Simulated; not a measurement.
# H$_{2}$: geometry relaxation

H$_{2}$, computed with RKS PBE0-D4/def2-TZVP.

Figures and captions count atoms from 1; the log counts them from 0 in places.

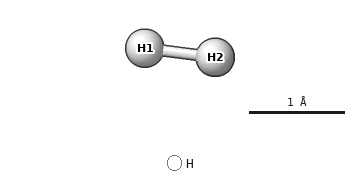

Fig. 1: The starting structure (ball-and-stick view, seen at an oblique angle; atoms are numbered from 1 in the order of the input). Bond lengths as drawn: H–H 0.75 Å.

The input
```yaml
crystal:
  periodic: [false, false, false]
  atoms:
    - {symbol: H, position_ang: [-2.327004, -0.177566, -0.337423]}
    - {symbol: H, position_ang: [-2.185879, -0.485535, 0.331206]}
basis:
  gaussian: {orbitals: def2-TZVP}
hamiltonian: {xc: pbe0, dispersion: d4}
relax: {f_tol: 0.005, max_steps: 200}
```

Hardware: 4 threads of Intel Xeon @ 2.50GHz, 180 GiB of memory available, shared host.

Launched with:
```bash
dft run in.yaml --threads 4 --pin off --events-out ev --progress --plain --max-ram 9574MiB
```

Log
```
Functional definition: PBE0
  name "PBE0"
  cite "Adamo & Barone, J. Chem. Phys. 110, 6158 (1999) doi:10.1063/1.478522"
  cite "Perdew, Burke & Ernzerhof, Phys. Rev. Lett. 77, 3865 (1996) doi:10.1103/PhysRevLett.77.3865"
  parent pbe
  parameter a = 0.25
  parameter kappa = 0.804
  parameter beta = 0.06672455060314922
  exchange = (1 - a)*pbe_x(kappa = kappa, mu = beta*pi^2/3) + a*exact_x
  correlation = pbe_c(beta = beta)
88 factors; their error is unknown
mean field evaluation 1: about -31.7051 eV, gradient 5.0e0 eV
mean field evaluation 2: about -31.7886 eV, gradient 7.3e-1 eV
mean field evaluation 4: about -31.7884 eV, gradient 5.9e-2 eV
mean field evaluation 8: about -31.7884 eV, gradient 1.7e-5 eV
mean field -31.78844018 eV, -1.1682036298 hartree, gradient 1.7e-5 eV, S^2 0.000000; 0 other end points of the search recorded, 0 dependent functions left out
the calculation of the forces begins
reference -31.78845607 eV, -1.1682042136 hartree; 1, 1 occupied and 11, 11 virtual orbitals, 88 factors
relax step   1: F+E_penalty+E_count = -31.79004794 eV  Δ(F+E_penalty+E_count) = +0.000e0 eV  max|allowed force component| = 1.094e-1 eV/Å  Δτ_max = 0.0000 Å  (15 SCF iters, accepted)
these checks for a lower state are left out or cut short: starts, cluster_reference, orbital_swaps, neighbouring_geometries, increment
88 factors; their error is unknown
mean field evaluation 16: about -31.7887 eV, gradient 8.2e-6 eV
mean field -31.78865266 eV, -1.1682114380 hartree, gradient 8.2e-6 eV, S^2 0.000000; 0 other end points of the search recorded, 0 dependent functions left out
the calculation of the forces begins
reference -31.78866852 eV, -1.1682120210 hartree; 1, 1 occupied and 11, 11 virtual orbitals, 88 factors
relax step   2: F+E_penalty+E_count = -31.79025922 eV  Δ(F+E_penalty+E_count) = -2.113e-4 eV  max|allowed force component| = 2.134e-3 eV/Å  Δτ_max = 0.0017 Å  (18 SCF iters, accepted)
88 factors; their error is unknown
mean field -31.78865266 eV, -1.1682114380 hartree, gradient 8.1e-6 eV, S^2 0.000000; 1 other end points of the search recorded, 0 dependent functions left out
the calculation of the forces begins
reference -31.78866852 eV, -1.1682120210 hartree; 1, 1 occupied and 11, 11 virtual orbitals, 88 factors
Total energy: -31.79027508 eV, -1.1682710610 hartree
Atom 0 at    -2.326687    -0.178258    -0.335921 Å, force     0.000451    -0.000983     0.002134 eV/Å
Atom 1 at    -2.186196    -0.484843     0.329704 Å, force    -0.000451     0.000983    -0.002134 eV/Å
Dipole moment:     0.000000    -0.000000     0.000000 e Å
```

Trajectory as extended XYZ (Å, eV, eV/Å), 2 frames, from step=1 to step=2
```
2
Properties=species:S:1:pos:R:3:forces:R:3 step=1 energy=-31.79005
H    -2.3270   -0.1776   -0.3374    0.0231  -0.0504   0.1094
H    -2.1859   -0.4855    0.3312   -0.0231   0.0504  -0.1094
2
Properties=species:S:1:pos:R:3:forces:R:3 step=2 energy=-31.79026
H    -2.3267   -0.1783   -0.3359    0.0005  -0.0010   0.0021
H    -2.1862   -0.4848    0.3297   -0.0005   0.0010  -0.0021
```

Key numbers

```csv
quantity,value
outcome,converged
total energy,−31.7903 eV
mean-field energy,−31.7887 eV
dispersion energy,−0.0016 eV
SCF solution under orbital rotations,stable
largest force (length of the vector) at the end,0.002 eV/Å
dipole moment,0.00 D
wall time,0.61 s (CPU time 0.61 s)
peak memory,0.46 GiB
```
